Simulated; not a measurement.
# Which axis? Three views of BaAlSiH

BaAlSiH in the trigonal space group P3m1, with a = 4.267 Å and c = 5.016 Å. Cell and atoms were relaxed with LDA.

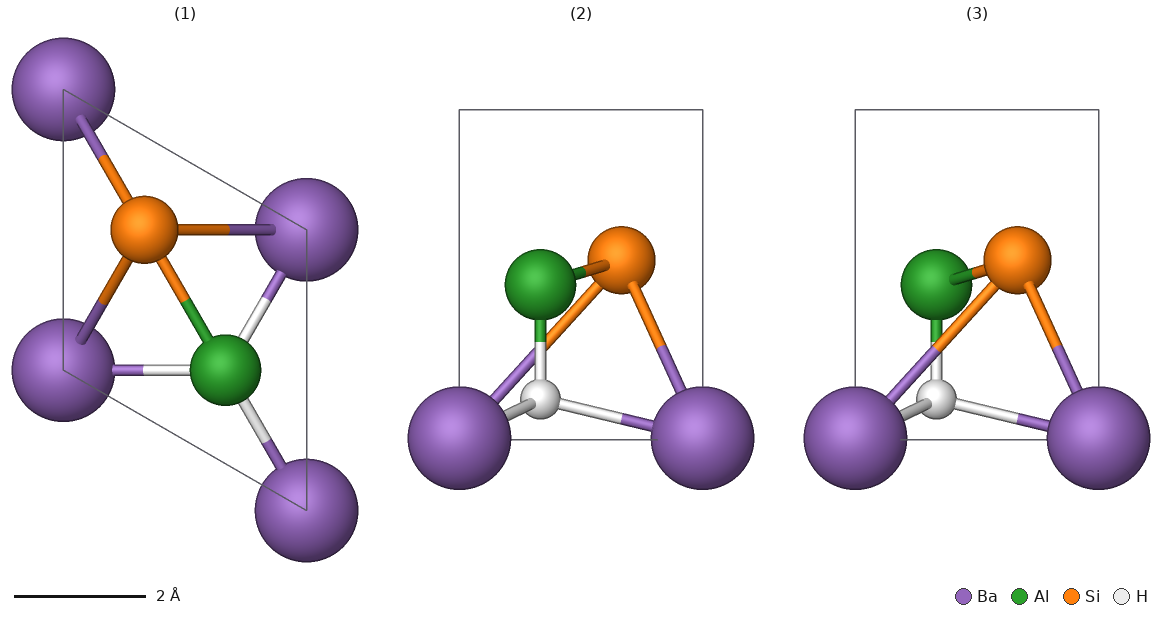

## Read from the plot

1. Which panel looks down c?

## Answers

1. Panel (1). Down c the outline of a hexagonal cell is a rhombus with angles of 60° and 120°, 4.27 Å on a side. The other two show rectangles of 3.70 by 5.02 Å, since a and b make an angle of 120° and so one of them is seen foreshortened.

Atoms that lie behind one another merge in such a view: the 7 balls drawn show at 5 places down a, 5 places down b and 6 places down c.

The run says nothing on whether this crystal structure is the stable one.

Cost of the run (cell relaxation, LDA, BaAlSiH, 4 atoms, k-mesh 9×9×8, cutoff 420 eV): 12 s of wall time on 4 threads of Arm Neoverse V2, shared host.
